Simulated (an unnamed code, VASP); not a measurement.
# BiTeBr: VASP beside the unnamed code

Wanted: the spread between two codes on one cell, functional and k mesh.

Main program and level: unnamed code; plane waves, with VASP 6.6.1 beside it; band structure at r2SCAN-EpsX and band structure at HSE06, spin-orbit coupling.

**1. The structure**

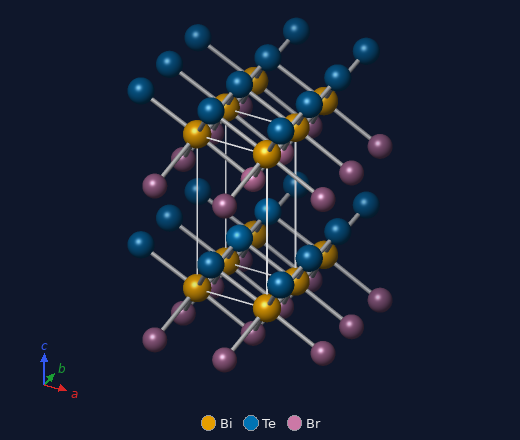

Start, viewed slightly off an axis; bismuth orange, tellurium blue, bromine pink. 1×2×1 cells are drawn. Some periodic images of atoms are drawn too.

Structure file:

```xyz
3
Lattice="4.3096 0.0000 0.0000 -2.1548 3.7322 0.0000 0.0000 0.0000 6.8078" Properties=species:S:1:pos:R:3 pbc="T T T"
Bi    0.0000    0.0000    0.0297
Te    0.0000    2.4882    1.7452
Br    2.1548    1.2441    5.0328
```

**2. VASP: band structure, r2SCAN-EpsX**

The same path points are solved in both programs, so levels can be compared one by one.

Lines of VASP's logs that name or quote its potential files are left out.

Input file INCAR:

```
SYSTEM = BiTeBr
PREC = Accurate
ENCUT = 350
EDIFF = 1E-06
NELM = 100
ISMEAR = 0
SIGMA = 0.03
LREAL = .FALSE.
ALGO = Normal
LHFCALC = .TRUE.
AEXX = 0.104
METAGGA = R2SCAN
LASPH = .TRUE.
NBANDS = 20
PRECFOCK = Fast
HFRCUT = -1
LORBIT = 11
LWAVE = .FALSE.
LCHARG = .FALSE.
KPAR = 4
```

Input file POSCAR:

```
BiTeBr
1.0
    4.3096251506      0.0000000000      0.0000000000
   -2.1548125753      3.7322448612      0.0000000000
    0.0000000000      0.0000000000      6.8077732200
Bi Te Br
1 1 1
Direct
    0.0000000000      0.0000000000      0.0043667971
    0.3333333333      0.6666666667      0.2563603886
    0.6666666667      0.3333333333      0.7392728142
```

Input file KPOINTS:

```
Automatic mesh
0
Gamma
4 4 2
0 0 0
```

Input file KPOINTS_OPT:

```
Line mode
10
Line-mode
Reciprocal
  0.00000000   0.00000000   0.00000000 GAMMA
  0.50000000   0.00000000   0.00000000 M

  0.50000000   0.00000000   0.00000000 M
  0.33333333   0.33333333   0.00000000 K

  0.33333333   0.33333333   0.00000000 K
  0.00000000   0.00000000   0.00000000 GAMMA

  0.00000000   0.00000000   0.00000000 GAMMA
  0.00000000   0.00000000   0.50000000 A

  0.00000000   0.00000000   0.50000000 A
  0.50000000   0.00000000   0.50000000 L

  0.50000000   0.00000000   0.50000000 L
  0.33333333   0.33333333   0.50000000 H

  0.33333333   0.33333333   0.50000000 H
  0.00000000   0.00000000   0.50000000 A

  0.50000000   0.00000000   0.50000000 L
  0.50000000   0.00000000   0.00000000 M

  0.33333333   0.33333333   0.00000000 K
  0.33333333   0.33333333   0.50000000 H
```

The projector-augmented-wave data sets are Bi_d, Te and Br (PBE family, release 64).

Command:

```bash
$ mpirun -np 4 vasp_std
```

Numbers of over 12 decimals in the logs are rounded to 6 here.

What it wrote:

```text
[banner, memory and clock lines left out]
running    4 mpi-ranks, on    1 nodes
 distrk:  each k-point on    1 cores,    4 groups
 distr:  one band on    1 cores,    1 groups

 POSCAR found type information on POSCAR BiTeBr
 POSCAR found :  3 types and       3 ions
|                                                                             |
|               ----> ADVICE to this user running VASP <----                  |
|                                                                             |
|     You enforced a specific xc type in the INCAR file but a different       |
|     [... a line on the potential file left out ...]
|     I HOPE YOU KNOW WHAT YOU ARE DOING!                                     |
|                                                                             |

 LDA part: xc-table for (None), standard interpolation
 found WAVECAR, reading the header
 POSCAR, INCAR and KPOINTS ok, starting setup
 FFT: planning ... GRIDC
 FFT: planning ... GRID_SOFT
 FFT: planning ... GRID
 HFRCUT set to (new)   9.422338
 reading WAVECAR
 the WAVECAR file was read successfully
 initial charge from wavefunction
 entering main loop
       N       E                     dE             d eps       ncg     rms          rms(c)
DAV:   1    -0.913180478496E+02   -0.91318E+02   -0.15024E+00   320   0.125E+01    0.361E+00
DAV:   2    -0.913117284115E+02    0.63194E-02   -0.65943E-02   368   0.196E+00    0.280E+00
DAV:   3    -0.913080529945E+02    0.36754E-02   -0.18632E-02   424   0.101E+00    0.188E+00
DAV:   4    -0.913084987197E+02   -0.44573E-03   -0.43048E-03   384   0.472E-01    0.119E+00
DAV:   5    -0.913086337972E+02   -0.13508E-03   -0.30205E-04   444   0.177E-01    0.729E-01
DAV:   6    -0.913086847308E+02   -0.50934E-04   -0.65541E-05   368   0.877E-02    0.448E-01
DAV:   7    -0.913087106276E+02   -0.25897E-04   -0.23858E-05   352   0.480E-02    0.278E-01
DAV:   8    -0.913087227439E+02   -0.12116E-04   -0.70323E-06   356   0.253E-02    0.172E-01
DAV:   9    -0.913087280703E+02   -0.53264E-05   -0.26427E-06   360   0.147E-02    0.106E-01
DAV:  10    -0.913087303838E+02   -0.23135E-05   -0.96336E-07   280   0.885E-03    0.655E-02
DAV:  11    -0.913087313581E+02   -0.97432E-06   -0.51704E-07   200   0.634E-03
   1 F= -.91308731E+02 E0= -.91308731E+02  d E =-.374926E-27
 Start KPOINTS_OPT (optional k-point list driver)
k-point batch [1-8\90]
       N       E                     dE             ncg
DAV:   1    -0.258446172294E+03   -0.21339E+04      344
DAV:   2    -0.193482784284E+04   -0.16764E+04      376
DAV:   3    -0.210484996361E+04   -0.17002E+03      388
DAV:   4    -0.211100992395E+04   -0.61600E+01      372
DAV:   5    -0.211118635127E+04   -0.17643E+00      440
DAV:   6    -0.211119357991E+04   -0.72286E-02      440
DAV:   7    -0.211119371530E+04   -0.13539E-03      456
DAV:   8    -0.211119371674E+04   -0.14352E-05      296
DAV:   9    -0.211119371685E+04   -0.11439E-06      256
[...]
k-point batch [89-90\90]
       N       E                     dE             ncg
DAV:   1     0.419399319494E+04   -0.15871E+04       80
DAV:   2     0.377629234226E+04   -0.41770E+03       88
DAV:   3     0.373405921017E+04   -0.42233E+02      100
DAV:   4     0.373275646468E+04   -0.13027E+01       92
DAV:   5     0.373271362132E+04   -0.42843E-01      112
DAV:   6     0.373271142281E+04   -0.21985E-02      112
DAV:   7     0.373271140108E+04   -0.21730E-04      112
DAV:   8     0.373271140077E+04   -0.31020E-06       72
```

Hardware: 4 MPI ranks of Intel Xeon Platinum 8375C at 2.90GHz (Ice Lake), shared host.

From OUTCAR (step 2):

```text
ion  position               nearest neighbor table
   1  0.000  0.000  0.004-   2 3.02   2 3.02   2 3.02   3 3.07   3 3.07   3 3.07
   2  0.333  0.667  0.256-   1 3.02   1 3.02   1 3.02
   3  0.667  0.333  0.739-   1 3.07   1 3.07   1 3.07

  LATTYP: Found a hexagonal cell.
 ALAT       =     4.3096251506
 C/A-ratio  =     1.5796671363

 Subroutine GETGRP returns: Found  6 space group operations
 (whereof  6 operations were pure point group operations)

The static configuration has the point symmetry C_3v.

 Found      8 irreducible k-points:

   k-points           NKPTS =      8   k-points in BZ     NKDIM =     32   number of bands    NBANDS=     20

   dimension x,y,z NGX =    28 NGY =   28 NGZ =   42
   dimension x,y,z NGXF=    56 NGYF=   56 NGZF=   84

   ENCUT  =  350.0 eV  25.72 Ry    5.07 a.u.   6.57  6.57 10.38*2*pi/ulx,y,z

   NELECT =      28.0000    total number of electrons

 k-points in reciprocal lattice and weights: Automatic mesh
   0.00000000  0.00000000  0.00000000       0.031
   0.25000000 -0.00000000  0.00000000       0.188
   0.50000000 -0.00000000  0.00000000       0.094
   0.25000000  0.25000000  0.00000000       0.188
   0.00000000  0.00000000  0.50000000       0.031
   0.25000000 -0.00000000  0.50000000       0.188
   0.50000000 -0.00000000  0.50000000       0.094
   0.25000000  0.25000000  0.50000000       0.188

  exchange ACFDT corr.  =         0.00000000  see jH, gK, PRB 81, 115126

 average (electrostatic) potential at core
       1-111.0346       2 -93.1228       3 -64.4806

 E-fermi :   2.7427

 k-point     1 :       0.0000    0.0000    0.0000
  band No.  band energies     occupation
    ...
     10       0.3997      2.00000
     11       0.4653      2.00000
     12       1.8722      2.00000
     13       1.9058      2.00000
     14       1.9058      2.00000
     15       4.8427      0.00000
     16       5.6949      0.00000
     17       5.6949      0.00000
     18       9.9888      0.00000
     19      11.0301      0.00000
    ...

 k-point     2 :       0.2500   -0.0000    0.0000
  band No.  band energies     occupation
    ...
     10      -0.3098      2.00000
     11      -0.1250      2.00000
     12       1.3348      2.00000
     13       1.6571      2.00000
     14       2.2165      2.00000
     15       5.1972      0.00000
     16       6.2671      0.00000
     17       6.6684      0.00000
     18       9.1774      0.00000
     19      10.6866      0.00000
    ...

 k-point     3 :       0.5000   -0.0000    0.0000
  band No.  band energies     occupation
    ...
     10      -0.7630      2.00000
     11      -0.5514      2.00000
     12       0.5359      2.00000
     13       1.4546      2.00000
     14       1.8549      2.00000
     15       5.3860      0.00000
     16       6.4984      0.00000
     17       7.5522      0.00000
     18       8.3789      0.00000
     19      11.8861      0.00000
    ...

  energy-cutoff  :      350.00
  volume of cell :      109.50
      direct lattice vectors                 reciprocal lattice vectors
     4.309625151  0.000000000  0.000000000     0.232038742  0.133967630  0.000000000
    -2.154812575  3.732244861  0.000000000     0.000000000  0.267935261  0.000000000
     0.000000000  0.000000000  6.807773220     0.000000000  0.000000000  0.146890910

 POSITION                                       TOTAL-FORCE (eV/Angst)
 -----------------------------------------------------------------------------------
      0.00000      0.00000      0.02973         0.000000      0.000000      0.208646
     -0.00000      2.48816      1.74524        -0.000000     -0.000000      0.001183
      2.15481      1.24408      5.03280         0.000000     -0.000000     -0.209829
 -----------------------------------------------------------------------------------
    total drift:                                0.000009     -0.000009     -0.000726

  FREE ENERGIE OF THE ION-ELECTRON SYSTEM (eV)
  ---------------------------------------------------
  free  energy   TOTEN  =       -91.3087313581 eV

  energy  without entropy=      -91.3087313581  energy(sigma->0) =      -91.30873136

 total charge
# of ion       s       p       d       tot
------------------------------------------
    1        1.622   1.032   9.948  12.603
    2        1.384   2.028   0.022   3.433
    3        1.611   3.262   0.012   4.885
--------------------------------------------------
tot          4.617   6.322   9.982  20.921

[... 3 further parts left out ...]
```

**3. The unnamed code: band structure, r2SCAN-EpsX**

The unnamed code runs on its default PAW (the set named soft_2) files.

The same cell, functional, mesh and smearing now go to the unnamed code, which takes its cutoff from its data sets.

Input file input.yaml:

```yaml
crystal:
  lattice:
    - [4.3096251506, 0.0, 0.0]
    - [-2.1548125753, 3.7322448612, 0.0]
    - [0.0, 0.0, 6.80777322]
  atoms:
    - { symbol: Bi, position: [0.0, 0.0, 0.0043667971] }
    - { symbol: Te, position: [0.3333333333, 0.6666666667, 0.2563603886] }
    - { symbol: Br, position: [0.6666666667, 0.3333333333, 0.7392728142] }
hamiltonian:
  xc: { exchange: r2scan, correlation: r2scan, exx: { coeff: 0.104 } }
  pseudopotentials: { kind: paw }
kpoints:
  mp_grid: { grid: [4, 4, 2] }
  band_path:
    path:
      - [0.0, 0.0, 0.0]
      - [0.44444, 0.0, 0.0]
      - [0.38889, 0.22222, 0.0]
      - [0.18519, 0.18519, 0.0]
      - [0.0, 0.0, 0.11111]
      - [0.0, 0.0, 0.5]
      - [0.44444, 0.0, 0.5]
      - [0.38889, 0.22222, 0.5]
      - [0.18519, 0.18519, 0.5]
      - [0.03704, 0.03704, 0.5]
      - [0.5, 0.0, 0.38889]
      - [0.33333, 0.33333, 0.0]
      - [0.33333, 0.33333, 0.5]
    npoints: 1
scf:
  occupations: { method: gaussian, width: 0.03 }
  n_extra_bands: 7
output:
  forces: true
  stress: true
  eigenvalues: true
```

Command:

```bash
$ dft run input.yaml --threads 4 --pin off --max-ram 9216MiB --backend cpu --events-out ev --progress --plain --runs-dir out
```

What it wrote:

```text
Warning: output.stress: scf.convergence.dr2_threshold = 1e-7 eV (the SCF's general default) is looser than the 3e-10 eV advised for a printed stress (1e-10 eV for each atom of the cell: 3). What an SCF threshold leaves in a stress goes as its square root, and in the free energy as the threshold itself, and one threshold admits the most on a small cell: [figures from the program's tests cut] Set scf.convergence.dr2_threshold to 3e-10 eV or tighter. The threshold is an SCF's pass mark: one that does not reach it within its budget of iterations ends unconverged, or closes short of it on a stop that the run arms, and scf.convergence.dr2_threshold's page says what that costs each kind of run
Warning: output.stress: scf.exx.energy_threshold = 1e-6 eV is looser than the 3e-8 eV advised for a stress under a hybrid functional (1e-8 eV for each atom of the cell: 3). Every SCF of the exchange loop can meet its threshold on dr2 while the loop round them stops early: no threshold on dr2 bounds what that leaves in the stress. Set scf.exx.energy_threshold to 3e-8 eV or tighter. The threshold is the loop's pass mark: a loop that does not reach it within its budget of cycles ends unconverged, and scf.exx.energy_threshold's page has the law
scf.n_extra_bands = 7 over 19 filled bands (N_el = 38.0): the run solves 26 bands
Engine: dft, aarch64-unknown-linux-gnu
Pseudopotentials: kind: paw
Pseudopotential: Bi, paw, valence charge 15, recommended cutoff 500 eV (meta_gga), Bi.paw
Pseudopotential: Te, paw, valence charge 16, recommended cutoff 500 eV (meta_gga), Te.paw
Pseudopotential: Br, paw, valence charge 7, recommended cutoff 500 eV (meta_gga), Br.paw
Functional definition: unnamed
  parameter a_1 = 0.104
  exchange = (1 - a_1)*r2scan_x + a_1*exact_x
  correlation = r2scan_c
Crystal: 3 atoms, lattice volume = 109.500 Å³
Basis set: ecut = 500 eV, 2791 PW (Γ), exchange–correlation on 128×128×200 points (64 copies of the dense FFT grid, shifted against one another)
Bands: 26, of which v1, the nominal top of the filled ones, is band 19 counted from 1 (18 counted from 0)
Symmetry: 6 space group operations
Space group: P3m1 (ITA 156), of the structure as read, at distance tolerance 4.8e-5 Å
k-points: 8 of 32 (time reversal used)
Non-local potential: Bi, projectors of the file, l = 0: 2, l = 1: 2, l = 2: 2, l = 3: 2
Non-local potential: Te, projectors of the file, l = 0: 2, l = 1: 2, l = 2: 2, l = 3: 2
Non-local potential: Br, projectors of the file, l = 0: 2, l = 1: 2, l = 2: 2
PAW form: soft (Blöchl's): semilocal exchange-correlation on the pseudo side does not see the compensation charge
PAW frozen core: Bi, regenerated for the run's functional, and the local potential with it (the file was generated under x = pbe(κ = 0.804, μ = 0.219515), c = pbe(β = 0.066725))
PAW frozen core: Te, regenerated for the run's functional, and the local potential with it (the file was generated under x = pbe(κ = 0.804, μ = 0.219515), c = pbe(β = 0.066725))
PAW frozen core: Br, regenerated for the run's functional, and the local potential with it (the file was generated under x = pbe(κ = 0.804, μ = 0.219515), c = pbe(β = 0.066725))
PAW one-centre angular grid: Bi, 590 points (default); XC on 160 Gauss nodes
PAW one-centre angular grid: Te, 590 points (default); XC on 160 Gauss nodes
PAW one-centre angular grid: Br, 302 points (default); XC on 160 Gauss nodes
Initial density: superposition of atomic densities (neutral atoms: chi_scale 0, normalization atom), corrected by the library's trained network
Initial wavefunctions: pseudopotential atomic-orbital guess
Functional: x = r2scan, c = r2scan; τ floored in thin density (d = 2e-4 eV/Å³), warm-up for x = 0.896 r2scan + 0.104 exact, c = r2scan; τ floored in thin density (d = 2e-4 eV/Å³)
SCF iter   1: F=—  HF=-22200.379858 eV  |F-HF|=—  |Δ(HF+E_count)|=         —  Δρ=3.46e-3  dr2=2.85e-2  dr2_τ=6.21e-3  ethr=1.77e-3  ⟨swp⟩=14.6  Hψ=1059  notcnv=0
preconditioner: auto → none  [insulator: Δε(μ)=1.604 eV  Ē_g=11.322 eV  σ=0.030 eV  W_gap=1.00  n_scr=22 (ndim 8)  ℏωp=15.1 eV  f_vac=0.083  D(μ)=0.00/eV (n_scr^D=0)]
SCF iter   2: F=—  HF=-22200.389958 eV  |F-HF|=—  |Δ(HF+E_count)|=   1.01e-2  Δρ=1.91e-3  dr2=7.89e-3  dr2_τ=5.31e-4  ethr=7.49e-5  ⟨swp⟩=5.9  Hψ=621  notcnv=0  defer=2
SCF iter   3: F=—  HF=-22200.388737 eV  |F-HF|=—  |Δ(HF+E_count)|=   1.22e-3  Δρ=1.05e-3  dr2=9.63e-4  dr2_τ=2.76e-5  ethr=2.08e-5  ⟨swp⟩=4.4  Hψ=528  notcnv=0  defer=2
SCF iter   4: F=-22200.389041 eV  HF=-22200.389176 eV  |F-HF|=1.35e-4  |Δ(HF+E_count)|=   4.39e-4  Δρ=3.07e-4  dr2=1.95e-4  dr2_τ=1.11e-5  ethr=2.53e-6  ⟨swp⟩=3.2  Hψ=472  notcnv=0  defer=1
SCF 1 stopped early in 4 iterations: F = -22200.389041 eV  dr2 = 1.95e-4
  greatest PAW one-centre occupation: 0.997 electrons in one spin orbital (limit 2), on the Te atom at site 1 (counted from 0), in its partial waves of l = 2
Initial density: handed on by an earlier stage of this run
Initial wavefunctions: those handed on with the density
Functional: x = 0.896 r2scan + 0.104 exact, c = r2scan; τ floored in thin density (d = 2e-4 eV/Å³)
Frozen-core exchange: fock
SCF iter   1: F=—  HF=-22199.068762 eV  |F-HF|=—  |Δ(HF+E_count)|=         —  Δρ=1.38e-3  dr2=2.96e-3  dr2_τ=2.62e-4  ethr=5.12e-6  ⟨swp⟩=8.1  Hψ=878  notcnv=0
preconditioner: auto → none  [insulator: Δε(μ)=2.032 eV  Ē_g=12.046 eV  σ=0.030 eV  W_gap=1.00  n_scr=22 (ndim 8)  ℏωp=15.1 eV  f_vac=0.087  D(μ)=0.00/eV (n_scr^D=0)]
iter 2 solved again at ethr=3.09e-7 eV; its pass at ethr=5.12e-6 eV (dr2=1.17e-4 eV) is discarded
SCF iter   2: F=—  HF=-22199.068206 eV  |F-HF|=—  |Δ(HF+E_count)|=   5.56e-4  Δρ=3.58e-4  dr2=1.55e-4  dr2_τ=1.20e-5  ethr=3.09e-7  ⟨swp⟩=3.0  Hψ=813  notcnv=0
SCF iter   3: F=—  HF=-22199.068813 eV  |F-HF|=—  |Δ(HF+E_count)|=   6.07e-4  Δρ=2.01e-4  dr2=7.03e-5  dr2_τ=1.68e-6  ethr=3.09e-7  ⟨swp⟩=3.4  Hψ=517  notcnv=0  defer=1
SCF iter   4: F=—  HF=-22199.068808 eV  |F-HF|=—  |Δ(HF+E_count)|=   5.45e-6  Δρ=6.99e-5  dr2=2.67e-5  dr2_τ=4.32e-7  ethr=1.83e-7  ⟨swp⟩=3.1  Hψ=407  notcnv=0
SCF iter   5: F=—  HF=-22199.068803 eV  |F-HF|=—  |Δ(HF+E_count)|=   5.52e-6  Δρ=2.27e-5  dr2=7.36e-7  dr2_τ=3.34e-8  ethr=6.80e-8  ⟨swp⟩=2.6  Hψ=373  notcnv=0
SCF iter   6: F=—  HF=-22199.068807 eV  |F-HF|=—  |Δ(HF+E_count)|=   4.69e-6  Δρ=1.76e-5  dr2=3.39e-7  dr2_τ=1.88e-8  ethr=9.09e-10  ⟨swp⟩=5.0  Hψ=732  notcnv=0  defer=4
SCF iter   7: F=-22199.068807 eV  HF=-22199.068807 eV  |F-HF|=8.00e-10  |Δ(HF+E_count)|=   1.39e-8  Δρ=5.09e-6  dr2=3.04e-8  dr2_τ=1.16e-9  ethr=8.67e-10  ⟨swp⟩=3.0  Hψ=395  notcnv=0
SCF 2 converged in 7 iterations: F = -22199.068807 eV  dr2 = 3.04e-8
  Residual-converged pass: ⟨swp⟩=4.0  Hψ=541  notcnv=0  max |occ|·‖R‖ = 5.9e-6 eV (tolerance 6.7e-6 eV)  dr2=2.90e-8  dr2_τ=1.08e-9  dr2_onsite=2.44e-9  max |Δocc| = 0.0e0
hybrid outer 1: dexx = +5.200e-4 eV, tail = 1.17e-6 eV
Frozen-core exchange: fock
SCF iter   1: F=—  HF=-22199.068818 eV  |F-HF|=—  |Δ(HF+E_count)|=         —  Δρ=8.38e-6  dr2=6.84e-8  dr2_τ=1.03e-8  ethr=1.54e-8  ⟨swp⟩=7.5  Hψ=546  notcnv=0
preconditioner: auto → none  [insulator: Δε(μ)=2.033 eV  Ē_g=12.039 eV  σ=0.030 eV  W_gap=1.00  n_scr=22 (ndim 8)  ℏωp=15.1 eV  f_vac=0.087  D(μ)=0.00/eV (n_scr^D=0)]
SCF iter   2: F=—  HF=-22199.068818 eV  |F-HF|=—  |Δ(HF+E_count)|=   1.24e-8  Δρ=2.96e-6  dr2=5.83e-9  dr2_τ=5.85e-10  ethr=1.62e-10  ⟨swp⟩=3.9  Hψ=498  notcnv=0
SCF iter   3: F=-22199.068818 eV  HF=-22199.068818 eV  |F-HF|=3.75e-10  |Δ(HF+E_count)|=   5.11e-9  Δρ=1.03e-6  dr2=7.85e-10  dr2_τ=1.31e-10  ethr=1.40e-11  ⟨swp⟩=3.5  Hψ=520  notcnv=0  defer=4
SCF 3 converged in 3 iterations: F = -22199.068818 eV  dr2 = 7.85e-10
  Residual-converged pass: ⟨swp⟩=4.0  Hψ=564  notcnv=0  max |occ|·‖R‖ = 5.1e-7 eV (tolerance 5.4e-7 eV)  dr2=7.97e-10  dr2_τ=1.34e-10  dr2_onsite=1.74e-10  max |Δocc| = 0.0e0
hybrid outer 2: dexx = +6.480e-9 eV, tail = 2.23e-9 eV, Δε = 6.35e-4 eV (about 3.66e-5 eV left of the loop's levels), ΔF = 1.06e-3 eV/Å (tail 3.34e-4)
NSCF: frozen V_eff on 13 k-points
hybrid SCF converged: 2 outer / 10 inner (+4 warm-up), last move |dexx| = 6.48e-9 eV, tail = 2.23e-9 eV
Stability not checked: this state was not tested for a lower state beside it, because the functional holds exact exchange (a hybrid, or Hartree-Fock), whose exchange loop this test does not read (fock_operator; see scf.lower_state_search)
Free energy (F): -22199.068818 eV
Frozen-core exchange: fock
Harris-Foulkes:  -22199.068818 eV  (|F-HF|=3.75e-10)
Internal energy: -22199.068818 eV  (E = F + TS)
E sigma→0 (E₀):  -22199.068818 eV
Fermi energy:    6.087738 eV
--- Per-component energies (eV) ---
  E_band       = -522.447194
  E_kinetic    = 612.967667
  E_local      = -3835.031366  (includes V_loc(G=0)·N_el)
  E_nonlocal   = 322.522777
  E_hartree    = 1732.582082
  E_xc         = -458.926000
  E_vxc        = -345.020426  (∫ρ·V_xc dr)
  E_exx        = -45.238694  (= α·E_x^exact, valence–valence)
  E_paw        = -17646.305751  (= ΣΔE_a)
  E_vpaw       = -672.737304  (= ΣTr[D̂ρ^β])
  E_aug_tail   = -0.000317  (compensation charges beyond the density's cutoff)
  E_vtau       = 20.164895  (kinetic-family band-sum trace: ∫τ·v_τ [+ j·A + Jᵃ·Aᵃ] dr)
  E_ewald      = -2882.365656
  E_core_change = 0.726440  (= ΣΔE_core)
  E_smearing   = -0.000000  (= −TS)
  E_closure    = 0.000000  (closes the sum)
  Σ components = -22199.068818   (vs F -22199.068818, Δ=0.00e0)
--- Forces (eV/Å), atoms counted from 1 ---
  atom   1  Bi     0.00000000    -0.00000000     0.21578308
  atom   2  Te     0.00000000    -0.00000000    -0.00989915
  atom   3  Br     0.00000000     0.00000000    -0.20595148
  max |Σ_I F_I| component: 6.75e-5 eV/Å
--- Stress (GPa, compression-positive) ---
        0.433282       0.000000       0.000000
        0.000000       0.433282      -0.000000
        0.000000      -0.000000       0.583823
  P = ⅓ Tr σ = 0.4835 GPa (4.835 kbar)
--- Band table (eV; the first three rows and the last of 8) ---
  k-point 0: bands = [... 15 lower, 3.0314, 4.4272, 4.4680, 4.4680, 7.4137, 8.2456, 8.2456, 12.5585, ... 3 higher]
  k-point 1: bands = [... 15 lower, 2.9374, 4.5429, 4.5429, 5.0711, 7.1043, 8.0721, 8.0721, 12.5059, ... 3 higher]
  k-point 2: bands = [... 15 lower, 2.4309, 3.8933, 4.2178, 4.7692, 7.7614, 8.8191, 9.2333, 11.7305, ... 3 higher]
  k-point 7: bands = [... 15 lower, 1.8793, 3.6040, 3.9045, 4.6559, 8.4464, 9.3201, 9.4657, 12.3597, ... 3 higher]
```

The job ended after 64 s (4 threads of Arm Neoverse V1, shared host; peak memory 1.6 GiB).

(Continued in part 2 of 2.)

[Lines on the potential files, build, host, timing and source positions are cut from VASP's logs without a mark.]

[Logs are printed without paths, hosts, clocks, repeated set-up lines and the standing remarks that a program may print on its own settings, such as how far it seeks lower states.]

[Hosts, paths, dates, database ids (printed as entryN), source tags and the programs' standing remarks are cut or masked in the printed files.]
